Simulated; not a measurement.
# How the atoms of SrC₂ vibrate

SrC₂ (space group I4/mmm, No. 139). Drawn are two of the zone-centre modes. The arrows give direction and relative size of each atom's displacement. Modes computed with PBEsol by linear response (a plane-wave cutoff of 420 eV and 12 × 12 × 12 k-points), at the computed lattice constants.

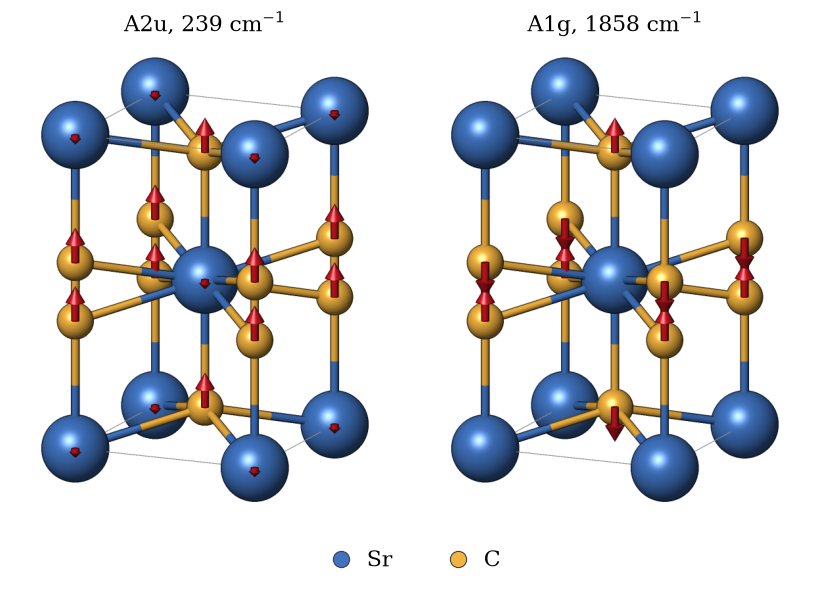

- The A2u mode at 239 cm⁻¹: C has 78 % of the kinetic energy.
- The A1g mode at 1858 cm⁻¹: only C atoms move.

The run (DFPT phonons, PBEsol, SrC2, 3 atoms, k-mesh 12×12×12, cutoff 420 eV) took 22 s on 4 threads of Intel Xeon Platinum 8259CL at 2.50GHz (Skylake/Cascade Lake), shared host.
